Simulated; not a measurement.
# Electron–phonon scattering in HfTe2 (P-3m1), part 3 of 5

Question: is the lattice of HfTe2 (P-3m1) stable, and if so, what are its coupling constant and resistivity?

DFT PBEsol, scalar-relativistic, plane waves, PAW; PAW set soft_1.

So far. Step 4 (Tight relaxation): The largest force is now 3.0e-5 eV/Å and the largest stress component 0.0039 GPa, small enough for phonons. Step 5 (Phonons: q 2×2×1, k 6×6×3): Among the solved wavevectors the lowest mode, translations apart, is 62.7 cm⁻¹, so these are real on this k mesh. The relaxed cell has a = 3.880, c = 6.587 Å (conventional setting).

## Step 6: Resistivity: q 2×2×1, k 6×6×3, scattering 8×8×8

A first run on coarse meshes.

input.yaml reads:

```yaml
crystal:
  lattice:
    - [3.8798795034, 0.0, 0.0]
    - [-1.9399397517, 3.3600742136, 0.0]
    - [0.0, 0.0, 6.5873189319]
  atoms:
    - { symbol: Hf, position: [0.0, 0.0, 0.0] }
    - { symbol: Te, position: [0.3333333333, 0.6666666667, 0.2700934752] }
    - { symbol: Te, position: [0.6666666667, 0.3333333333, 0.7299065248] }
kpoints:
  mp_grid: { grid: [6, 6, 3] }
hamiltonian:
  xc: pbesol
  pseudopotentials: { kind: paw, paw: { folder: soft_1 }, xc_functional: pbe }
scf:
  occupations: { method: methfessel_paxton, width: 0.2 }
output:
  eigenvalues: true
phonons:
  method: dfpt
  qmesh: [2, 2, 1]
  temperatures: { t_max: 1000, t_step: 50 }
  qpath:
    path:
      - [[0.0, 0.0, 0.0], [0.5, 0.0, 0.0], [0.33333333, 0.33333333, 0.0], [0.0, 0.0, 0.0], [0.0, 0.0, 0.5], [0.5, 0.0, 0.5], [0.33333333, 0.33333333, 0.5], [0.0, 0.0, 0.5]]
      - [[0.5, 0.0, 0.5], [0.5, 0.0, 0.0]]
      - [[0.33333333, 0.33333333, 0.5], [0.33333333, 0.33333333, 0.0]]
    npoints: 10
  electrical_resistivity:
    mesh: [8, 8, 8]
    temperatures: [20.0, 50.0, 77.0, 100.0, 150.0, 200.0, 300.0, 400.0, 600.0, 800.0]
  superconductivity: { mesh: [8, 8, 8], eliashberg_equations: false }
  electron_occupations: "off"
```

On the command line:

```
$ dft run input.yaml --threads 4 --pin off --max-ram 12288MiB --backend cpu --events-out ev --progress --plain --runs-dir out
```

Numbers of over 12 decimals in the logs are rounded to 6 here.

What it wrote:

```text
[...]
Crystal: 3 atoms, lattice volume = 85.877 Å³
Basis set: ecut = 420 eV, 1691 PW (Γ), exchange–correlation on 54×54×90 points (8 copies of the dense FFT grid, shifted against one another)
Bands: 35, of which v1, the nominal top of the filled ones, is band 29 counted from 1 (28 counted from 0)
Symmetry: 12 space group operations
k-points: 17 of 108
[...]
SCF iter   1: F=—  HF=-29409.501163 eV  |F-HF|=—  |Δ(HF+E_count)|=         —  Δρ=9.97e-2  dr2=3.91e1  ethr=3.10e-3  ⟨swp⟩=6.2  Hψ=2328  notcnv=0
[...]
SCF iter  12: F=-29404.415521 eV  HF=-29404.415521 eV  |F-HF|=1.82e-11  |Δ(HF+E_count)|=  7.28e-12  S|Δr|=    0.00e0  Δρ=1.34e-8  dr2=1.56e-13  ethr=1.00e-12  ⟨swp⟩=5.6  Hψ=2586  notcnv=0
SCF 1 converged in 12 iterations: F = -29404.415521 eV  dr2 = 1.56e-13
[...]
SCF iter   1: F=—  HF=-29409.501163 eV  |F-HF|=—  |Δ(HF+E_count)|=         —  Δρ=9.97e-2  dr2=3.91e1  ethr=3.10e-3  ⟨swp⟩=6.2  Hψ=2328  notcnv=0
[...]
SCF iter  12: F=-29404.415521 eV  HF=-29404.415521 eV  |F-HF|=7.28e-12  |Δ(HF+E_count)|=  3.64e-12  S|Δr|=    0.00e0  Δρ=1.32e-8  dr2=1.46e-13  ethr=1.00e-12  ⟨swp⟩=3.0  Hψ=1270  notcnv=0
SCF 2 converged in 12 iterations: F = -29404.415521 eV  dr2 = 1.46e-13
[...]
SCF converged after 12 iterations
[...]
Free energy (F): -29404.415521 eV
[...]
Internal energy: -29404.412376 eV  (E = F + TS)
E sigma→0 (E₀):  -29404.414735 eV
Entropy (-TS):   -0.003144 eV (-1.048 meV/atom)
Fermi energy:    11.450986 eV
[...]
--- Band table (eV; the first three rows and the last of 17) ---
  k-point 0: bands = [... 25 lower, 9.4650, 11.8063, 12.1207, 12.1207, 12.1943, 12.5143, 12.5143, 15.3772, ... 2 higher]
  k-point 1: bands = [... 25 lower, 9.5355, 9.6033, 11.8585, 11.8585, 12.4897, 12.4897, 12.9098, 15.8838, ... 2 higher]
  k-point 2: bands = [... 25 lower, 9.5381, 9.9071, 11.0953, 11.3604, 12.0828, 13.0660, 13.3393, 15.2999, ... 2 higher]
  k-point 16: bands = [... 25 lower, 7.4300, 8.5856, 9.3834, 9.3834, 13.2225, 13.3996, 13.3996, 15.9579, ... 2 higher]
[...]
ASR residual: 1.476e-5 → 0.000e0 eV/Å²; symmetrization residual: 3.380e-7 eV/Å²
  ASR residual per site (eV/Å²): 1.03e-5 1.48e-5 1.48e-5
  Γ frequencies (cm⁻¹): 0.00 0.00 0.00 102.56 102.56 110.57 110.57 148.84 181.98
--- Phonons (arbitrary-q DFPT): 2 irreducible q on the 2×2×1 mesh ---
[...]
interpolated dispersion: 93 rows × 9 modes
[...]
--- Electrical resistivity: potentials and phonons of a 2×2×1 supercell ---
  scattering by harmonic phonons alone, with no dipole-dipole term; scattering by other electrons, impurities, surfaces and spin disorder is left out, and so is spin–orbit coupling
  the resistivity is that of a variational response, whose dependence on the energy is improved iteratively
  at the Fermi level of each mesh (of a tensor a third of its trace):
           mesh   spin    states/(eV spin)  plasma energy (eV)         λ      λ_tr    ħω_log (meV)
          8×8×8                     0.5890              2.1696    0.3756    0.4861          11.094
          4×4×4                    21.4097              1.7283    2.2268   11.8996          15.012
  resistivity on the deck's mesh, µΩ·cm:
     T (K)       trace/3  mesh converged            xx            yy            zz    lowest order   relaxation time
     20.00     4.7439e-1              no     5.0592e-1     5.0592e-1     4.1132e-1        1.0485e0         4.8199e-1
     50.00      1.0235e1              no      1.1268e1      1.1268e1      8.1691e0        1.4196e1          9.7718e0
     77.00      2.2636e1              no      2.4681e1      2.4681e1      1.8546e1        2.8090e1          2.1595e1
    100.00      3.2477e1              no      3.5204e1      3.5204e1      2.7024e1        3.8848e1          3.0963e1
    150.00      5.1190e1              no      5.5166e1      5.5166e1      4.3238e1        5.9255e1          4.8716e1
    200.00      6.6997e1              no      7.1930e1      7.1930e1      5.7129e1        7.7128e1          6.3637e1
    300.00      9.5313e1              no      1.0148e2      1.0148e2      8.2987e1        1.0898e2          9.0285e1
    400.00      1.2058e2              no      1.2729e2      1.2729e2      1.0718e2        1.3776e2          1.1398e2
    600.00      1.6375e2              no      1.6985e2      1.6985e2      1.5156e2        1.8851e2          1.5435e2
    800.00      1.9890e2              no      2.0348e2      2.0348e2      1.8974e2        2.3195e2          1.8701e2
  mean free path at 20 K (of a tensor a third of its trace): 2109 nm by what each carries, 1078 by the Fermi surface alone
  Hall coefficient in a weak field at 20 K (a third of the trace): 3.140e-10 m³/C (how far it moves between the two finest meshes is not known); by each state's relaxation time: 2.497e-10 m³/C; by a constant relaxation time: 5.391e-10 m³/C
[...]
the resistivity times a path that all electrons share, by the Fermi surface of the deck's mesh alone (a third of the trace): 5.030e-15 Ω·m²
  not converged in the mesh (λ; λ_tr; the resistivity at 20 K by 56.03 %; the resistivity at 50 K by 66.84 %; the resistivity at 77 K by 96.37 %; the resistivity at 100 K by 97.49 %; the resistivity at 150 K by 94.35 %; the resistivity at 200 K by 87.54 %; the resistivity at 300 K by 84.05 %; the resistivity at 400 K by 79.13 %; the resistivity at 600 K by 72.16 %; the resistivity at 800 K by 66.49 %): between neighb [...]
  vibrations of 4 cells: unjudged by the run; compare a larger repeat
  the changes of the potential over all sites missed a rigid shift's by 0.00 % (the site terms' by 0.02 %)
  between the force constants' wavevectors the phonons are obtained by Fourier interpolation alone: phonons.electron_occupations is off
--- Superconductivity: potentials and phonons of a 2×2×1 supercell ---
  pairing by harmonic phonons, in the closed forms alone; spin fluctuations are left out, and so is spin–orbit coupling
           mesh         λ    ħω_log (meV)  μ* declared at (meV)
          8×8×8    0.3756          11.094               12.211
          4×4×4    2.2268          15.012               15.616
  λ by the species' shares of the modes' patterns: Hf 0.1242, Te 0.2514
  transition temperature on the deck's mesh (K), isotropic and anisotropic, restricted to the Fermi surface (FSR) and over the full bandwidth (FBW), and the last with the density of states resolved in a narrower window:
        μ*   McMillan   Allen–Dynes      iso. FSR      iso. FBW    aniso. FSR    aniso. FBW  narrow window
      0.08      0.612         0.621             -             -             -             -              -
      0.10      0.370         0.375             -             -             -             -              -
      0.12      0.200         0.202             -             -             -             -              -
      0.13      0.140         0.141             -             -             -             -              -
      0.14      0.093         0.094             -             -             -             -              -
      0.16      0.035         0.036             -             -             -             -              -
      0.20      0.002         0.002             -             -             -             -              -
  not judged without the Eliashberg equations: between neighbouring meshes, the two finest first, λ moves by 492.93 %
  vibrations of 4 cells: unjudged by the run; compare a larger repeat
[...]
```

The job ended after 47 s (4 threads of Arm Neoverse V2, shared host; peak memory 0.92 GiB; 2.9 min of CPU time).

Numbers from this step:

* resistivity at 300 K: 95.31 μΩ cm, mean of the axes
* coupling constant λ: 0.3756
* density of states at the Fermi level: 0.589 states/eV a spin and cell
* log mean phonon energy ħω_log: 11.09 meV
* transport coupling constant λ_tr: 0.5555, 0.5555, 0.3473 (xx, yy, zz)
* Drude plasma energy: 2.236, 2.236, 2.031 eV (xx, yy, zz)
* resistivity times mean free path: 47.69, 47.69, 55.52 × 10⁻¹⁶ Ω m² (xx, yy, zz)
* second-moment phonon energy ħω₂: 12.21 meV

The Eliashberg function α²F has structure finer than the step of the table below, so its rows give means over 1 meV, whole bins alone (the curve runs from 0.093 to 23.8 meV). Peaks (meV: height): α²F 7.9: 0.561, 8.7: 0.201, 10.0: 0.408, 11.1: 0.378, 13.2: 0.515, 18.8: 0.187, 20.6: 0.216; α²F tr 7.9: 0.757, 8.7: 0.286, 10.0: 0.431, 11.1: 0.461, 13.4: 0.608, 18.8: 0.275, 20.6: 0.344.

Eliashberg function α²F against phonon energy; means over each step:

| phonon energy (meV) | α²F | α²F tr |
| --- | --- | --- |
| 1 | 1.9e-5 | 4.9e-6 |
| 2 | 2.8e-4 | 1.8e-4 |
| 3 | 0.00149 | 0.00110 |
| 4 | 0.00350 | 0.00292 |
| 5 | 0.00626 | 0.00567 |
| 6 | 0.0117 | 0.0121 |
| 7 | 0.0410 | 0.0494 |
| 8 | 0.262 | 0.350 |
| 9 | 0.0839 | 0.116 |
| 10 | 0.213 | 0.256 |
| 11 | 0.319 | 0.391 |
| 12 | 0.171 | 0.233 |
| 13 | 0.359 | 0.428 |
| 14 | 0.146 | 0.244 |
| 15 | 0.0859 | 0.110 |
| 16 | 0.0948 | 0.0818 |
| 17 | 0.0501 | 0.0401 |
| 18 | 0.0632 | 0.0979 |
| 19 | 0.0950 | 0.149 |
| 20 | 0.0659 | 0.0985 |
| 21 | 0.103 | 0.176 |
| 22 | 0.0134 | 0.0343 |
| 23 | 0.00891 | 0.0210 |

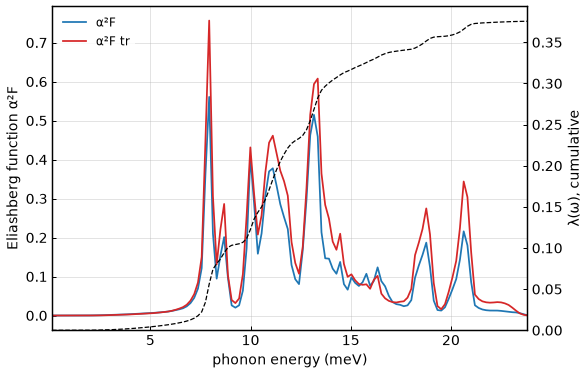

Eliashberg function α²F against phonon energy. The dashed line is the running λ.

Some states were left unconverged by the eigensolver. By its own test the run is not converged in the mesh. λ = 0.376 and 95.3 μΩ cm at 300 K. The run's own test puts 84 % between its two finest meshes on the component of the resistivity at 300 K that moves most, so it is not converged. By the run's own test λ moves by 493 % between its two finest scattering meshes.

## Step 7: Coupling and resistivity: q 3×3×1, k 6×6×3, scattering 12×12×8

The next rung changes the q mesh, which sets the reach of the force constants and couplings; the scattering mesh, which samples the Fermi surface.

input.yaml: that of step 6 with these lines changed.

```diff
@@ -20,3 +20,3 @@
   method: dfpt
-  qmesh: [2, 2, 1]
+  qmesh: [3, 3, 1]
   temperatures: { t_max: 1000, t_step: 50 }
@@ -29,5 +29,4 @@
   electrical_resistivity:
-    mesh: [8, 8, 8]
+    mesh: [12, 12, 8]
     temperatures: [20.0, 50.0, 77.0, 100.0, 150.0, 200.0, 300.0, 400.0, 600.0, 800.0]
-  superconductivity: { mesh: [8, 8, 8], eliashberg_equations: false }
-  electron_occupations: "off"
+  superconductivity: { mesh: [12, 12, 8] }
```

What it wrote:

```text
[...]
Crystal: 3 atoms, lattice volume = 85.877 Å³
Basis set: ecut = 420 eV, 1691 PW (Γ), exchange–correlation on 54×54×90 points (8 copies of the dense FFT grid, shifted against one another)
Bands: 35, of which v1, the nominal top of the filled ones, is band 29 counted from 1 (28 counted from 0)
Symmetry: 12 space group operations
k-points: 17 of 108
[...]
SCF iter   1: F=—  HF=-29409.501163 eV  |F-HF|=—  |Δ(HF+E_count)|=         —  Δρ=9.97e-2  dr2=3.91e1  ethr=3.10e-3  ⟨swp⟩=6.2  Hψ=2328  notcnv=0
[...]
SCF iter  12: F=-29404.415521 eV  HF=-29404.415521 eV  |F-HF|=1.82e-11  |Δ(HF+E_count)|=  7.28e-12  S|Δr|=    0.00e0  Δρ=1.34e-8  dr2=1.56e-13  ethr=1.00e-12  ⟨swp⟩=5.6  Hψ=2586  notcnv=0
SCF 1 converged in 12 iterations: F = -29404.415521 eV  dr2 = 1.56e-13
[...]
SCF iter   1: F=—  HF=-29409.501163 eV  |F-HF|=—  |Δ(HF+E_count)|=         —  Δρ=9.97e-2  dr2=3.91e1  ethr=3.10e-3  ⟨swp⟩=6.2  Hψ=2328  notcnv=0
[...]
SCF iter  12: F=-29404.415521 eV  HF=-29404.415521 eV  |F-HF|=7.28e-12  |Δ(HF+E_count)|=  3.64e-12  S|Δr|=    0.00e0  Δρ=1.32e-8  dr2=1.46e-13  ethr=1.00e-12  ⟨swp⟩=3.0  Hψ=1270  notcnv=0
SCF 2 converged in 12 iterations: F = -29404.415521 eV  dr2 = 1.46e-13
[...]
SCF converged after 12 iterations
[...]
Free energy (F): -29404.415521 eV
[...]
Internal energy: -29404.412376 eV  (E = F + TS)
E sigma→0 (E₀):  -29404.414735 eV
Entropy (-TS):   -0.003144 eV (-1.048 meV/atom)
Fermi energy:    11.450986 eV
[...]
--- Band table (eV; the first three rows and the last of 17) ---
  k-point 0: bands = [... 25 lower, 9.4650, 11.8063, 12.1207, 12.1207, 12.1943, 12.5143, 12.5143, 15.3772, ... 2 higher]
  k-point 1: bands = [... 25 lower, 9.5355, 9.6033, 11.8585, 11.8585, 12.4897, 12.4897, 12.9098, 15.8838, ... 2 higher]
  k-point 2: bands = [... 25 lower, 9.5381, 9.9071, 11.0953, 11.3604, 12.0828, 13.0660, 13.3393, 15.2999, ... 2 higher]
  k-point 16: bands = [... 25 lower, 7.4300, 8.5856, 9.3834, 9.3834, 13.2225, 13.3996, 13.3996, 15.9579, ... 2 higher]
[...]
ASR residual: 1.476e-5 → 0.000e0 eV/Å²; symmetrization residual: 3.380e-7 eV/Å²
  ASR residual per site (eV/Å²): 1.03e-5 1.48e-5 1.48e-5
  Γ frequencies (cm⁻¹): 0.00 0.00 0.00 102.56 102.56 110.57 110.57 148.84 181.98
--- Phonons (arbitrary-q DFPT): 3 irreducible q on the 3×3×1 mesh ---
[...]
q = [0.3333, 0.3333, 0.0000] (star 2, 4 solved perturbations in 162 linear systems a pass and spin channel, the states on 57 of 108 k-point pairs; hermiticity 5.60e-8, symmetrization 2.78e-8): 65.05 73.98 73.98 121.82 121.82 133.63 143.78 159.14 159.14
[...]
interpolated dispersion: 93 rows × 9 modes
[...]
--- Electrical resistivity: potentials and phonons of a 3×3×1 supercell ---
[...]
at the Fermi level of each mesh (of a tensor a third of its trace):
[...]
12×12×8                     0.5346              2.5268    0.3128    0.3905          11.941
          6×6×4                     0.4902              1.7706    0.2540    0.3044          12.271
  resistivity on the deck's mesh, µΩ·cm:
[...]
20.00     2.8626e-1              no     2.2804e-1     2.2804e-1     4.0269e-1       5.0736e-1         3.0652e-1
     50.00      5.7823e0              no      4.9742e0      4.9742e0      7.3985e0        7.1818e0          5.5755e0
     77.00      1.3896e1              no      1.1943e1      1.1943e1      1.7803e1        1.5482e1          1.3256e1
    100.00      2.0723e1              no      1.7685e1      1.7685e1      2.6800e1        2.2310e1          1.9708e1
    150.00      3.4190e1              no      2.8889e1      2.8889e1      4.4794e1        3.5945e1          3.2422e1
    200.00      4.6139e1              no      3.8793e1      3.8793e1      6.0832e1        4.8439e1          4.3682e1
    300.00      6.7617e1              no      5.6557e1      5.6557e1      8.9737e1        7.1450e1          6.3861e1
    400.00      8.6768e1              no      7.2377e1      7.2377e1      1.1555e2        9.2697e1          8.1787e1
    600.00      1.2009e2              no      9.9839e1      9.9839e1      1.6058e2        1.3133e2          1.1280e2
    800.00      1.4841e2              no      1.2308e2      1.2308e2      1.9907e2        1.6593e2          1.3905e2
[...]
vibrations of 9 cells: unjudged by the run; compare a larger repeat
[...]
--- Superconductivity: potentials and phonons of a 3×3×1 supercell ---
           mesh         λ    ħω_log (meV)  μ* declared at (meV)
        12×12×8    0.3128          11.941               13.364
          6×6×4    0.2540          12.271               13.509
  λ by the species' shares of the modes' patterns: Hf 0.0890, Te 0.2237
  with the Fermi level up to 23.9 meV (the hardest mode) off, states and modes as they are: density of states 0.4730 to 1.7049 /eV of one spin and cell, λ 0.2932 to 0.5105
[...]
0.08      0.215         0.218         0.199         0.217         0.319         0.334          0.332
      0.10      0.099         0.100    none_found    none_found         0.169         0.174          0.174
      0.12      0.037         0.037    none_found    none_found    none_found    none_found     none_found
      0.13      0.020         0.020    none_found    none_found    none_found    none_found     none_found
      0.14      0.010         0.010    none_found    none_found    none_found    none_found     none_found
      0.16      0.002         0.002    none_found    none_found    none_found    none_found     none_found
      0.20      0.000         0.000    none_found    none_found    none_found    none_found     none_found
  none_found: no transition down to 0.1 K
  isotope coefficients −∂ln Tc/∂ln M under μ* = 0.13, the force constants as they are, of the isotropic transitions restricted to the Fermi surface and over the full bandwidth: Hf - and -, Te - and -
  gaps at the Fermi level over the full bandwidth under μ* = 0.1, 0.044 K: 0.011 to 0.043 meV
  not converged in the mesh (λ): between neighbouring meshes, the two finest first, λ moves by 18.79 % and the anisotropic transition temperature over the full bandwidth at μ* = 0.13 by nothing (neither mesh has one); converged means that the two finest part by at most 2.00 % and 5.00 %
  vibrations of 9 cells: unjudged by the run; compare a larger repeat
[...]
```

Run time: 89 s. Hardware: 4 threads; peak memory 0.94 GiB.

This step gave:

```yaml
zero_point_energy: 0.06058 eV/cell
debye_temperature_second_moment: 214 K
resistivity_at_300_k: 67.62 μΩ cm, mean of the axes
coupling_constant_lambda: 0.3128
density_of_states_at_the_fermi_level: 0.5346 states/eV a spin and cell
log_mean_phonon_energy_omega_log: 11.94 meV
transport_coupling_constant_lambda_tr: 0.4321, 0.4321, 0.3073 (xx, yy, zz)
drude_plasma_energy: 2.788, 2.788, 1.9 eV (xx, yy, zz)
resistivity_times_mean_free_path: 37.26, 37.26, 66.44 × 10⁻¹⁶ Ω m² (xx, yy, zz)
second_moment_phonon_energy_omega: 13.36 meV
```

Solved on the 3×3×1 mesh alone; all other wavevectors are interpolated, and an axis with one point has no dispersion of its own. The phonon branches at the labelled points (cm⁻¹):

| point | branch 1 | branch 2 | branch 3 | branch 4 | branch 5 | branch 6 | branch 7 | branch 8 | branch 9 |
| --- | --- | --- | --- | --- | --- | --- | --- | --- | --- |
| Γ | 0 | 0 | 0 | 103 | 103 | 111 | 111 | 149 | 182 |
| M | 68 | 70 | 84 | 100 | 109 | 130 | 143 | 145 | 171 |
| K | 65 | 74 | 74 | 122 | 122 | 134 | 144 | 159 | 159 |
| Γ | 0 | 0 | 0 | 103 | 103 | 111 | 111 | 149 | 182 |
| A | 51 | 51 | 67 | 71 | 71 | 117 | 123 | 123 | 193 |
| L | 76 | 80 | 85 | 90 | 113 | 119 | 130 | 158 | 172 |
| H | 74 | 74 | 78 | 115 | 122 | 122 | 153 | 159 | 159 |
| A | 51 | 51 | 67 | 71 | 71 | 117 | 123 | 123 | 193 |
| jump to L | 76 | 80 | 85 | 90 | 113 | 119 | 130 | 158 | 172 |
| M | 68 | 70 | 84 | 100 | 109 | 130 | 143 | 145 | 171 |
| jump to H | 74 | 74 | 78 | 115 | 122 | 122 | 153 | 159 | 159 |
| K | 65 | 74 | 74 | 122 | 122 | 134 | 144 | 159 | 159 |

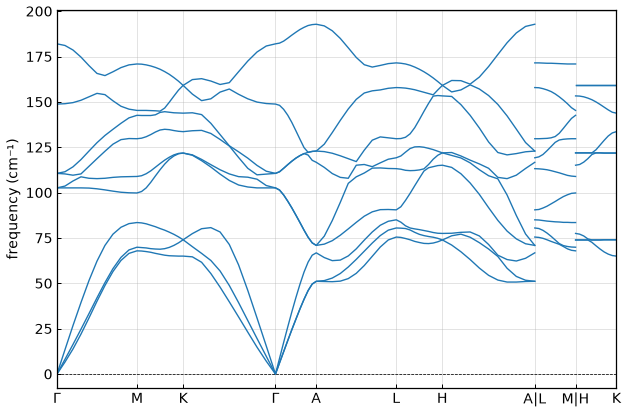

Phonon branches along the path.

The Eliashberg function α²F has structure finer than the step of the table below, so its rows give means over 1 meV, whole bins alone (the curve runs from 0.093 to 23.8 meV). Peaks (meV: height): α²F 12.6: 0.400, 13.9: 1.13, 21.0: 0.233; α²F tr 12.6: 0.463, 13.9: 1.36, 19.3: 0.236, 21.0: 0.366.

Eliashberg function α²F against phonon energy; means over each step:

| phonon energy (meV) | α²F | α²F tr |
| --- | --- | --- |
| 1 | 1.7e-4 | 1.1e-4 |
| 2 | 0.00198 | 0.00155 |
| 3 | 0.00594 | 0.00578 |
| 4 | 0.00978 | 0.0118 |
| 5 | 0.0136 | 0.0180 |
| 6 | 0.0230 | 0.0294 |
| 7 | 0.0273 | 0.0345 |
| 8 | 0.0618 | 0.0746 |
| 9 | 0.0770 | 0.0997 |
| 10 | 0.0574 | 0.0847 |
| 11 | 0.0459 | 0.0533 |
| 12 | 0.212 | 0.255 |
| 13 | 0.244 | 0.293 |
| 14 | 0.563 | 0.661 |
| 15 | 0.158 | 0.216 |
| 16 | 0.0985 | 0.109 |
| 17 | 0.0656 | 0.0746 |
| 18 | 0.0543 | 0.0893 |
| 19 | 0.106 | 0.143 |
| 20 | 0.0315 | 0.0389 |
| 21 | 0.127 | 0.197 |
| 22 | 0.0101 | 0.0232 |
| 23 | 0.00766 | 0.0193 |

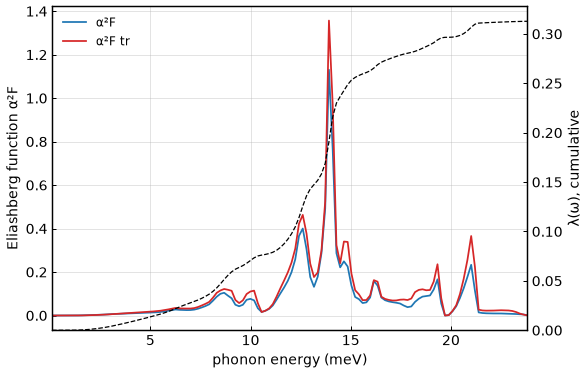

Eliashberg function α²F against phonon energy. The dashed line is the running λ.

Phonon-limited, linearised Boltzmann equation on a 12x12x8 mesh. The resistivity by temperature; values in μΩ cm:

| temperature (K) | along x | along z |
| --- | --- | --- |
| 20 | 0.228 | 0.403 |
| 50 | 4.97 | 7.40 |
| 77 | 11.9 | 17.8 |
| 100 | 17.7 | 26.8 |
| 150 | 28.9 | 44.8 |
| 200 | 38.8 | 60.8 |
| 300 | 56.6 | 89.7 |
| 400 | 72.4 | 116 |
| 600 | 99.8 | 161 |
| 800 | 123 | 199 |

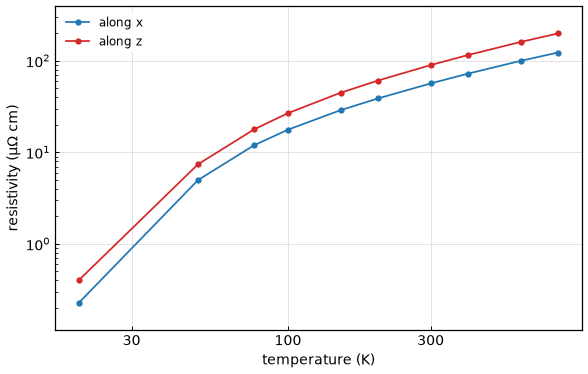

Resistivity against temperature.

Resistivity, by row:

| T (K) | ρ_xx (μΩ cm) | ρ_yy | ρ_zz | ρ by Ziman's lowest order, mean | ρ by relaxation times, mean | within 2 % of the coarser mesh |
| --- | --- | --- | --- | --- | --- | --- |
| 20 | 0.228 | 0.228 | 0.4027 | 0.5074 | 0.3065 | no |
| 50 | 4.974 | 4.974 | 7.398 | 7.182 | 5.576 | no |
| 77 | 11.94 | 11.94 | 17.8 | 15.48 | 13.26 | no |
| 100 | 17.68 | 17.68 | 26.8 | 22.31 | 19.71 | no |
| 150 | 28.89 | 28.89 | 44.79 | 35.95 | 32.42 | no |
| 200 | 38.79 | 38.79 | 60.83 | 48.44 | 43.68 | no |
| 300 | 56.56 | 56.56 | 89.74 | 71.45 | 63.86 | no |
| 400 | 72.38 | 72.38 | 115.6 | 92.7 | 81.79 | no |
| 600 | 99.84 | 99.84 | 160.6 | 131.3 | 112.8 | no |
| 800 | 123.1 | 123.1 | 199.1 | 165.9 | 139.1 | no |

(Part 3 of 5 ends here.)

[Logs are printed without paths, hosts, clocks, repeated set-up lines and the standing remarks that a program may print on its own settings, such as how far it seeks lower states.]

[Hosts, paths, dates, database ids (printed as entryN), source tags and the programs' standing remarks are cut or masked in the printed files.]
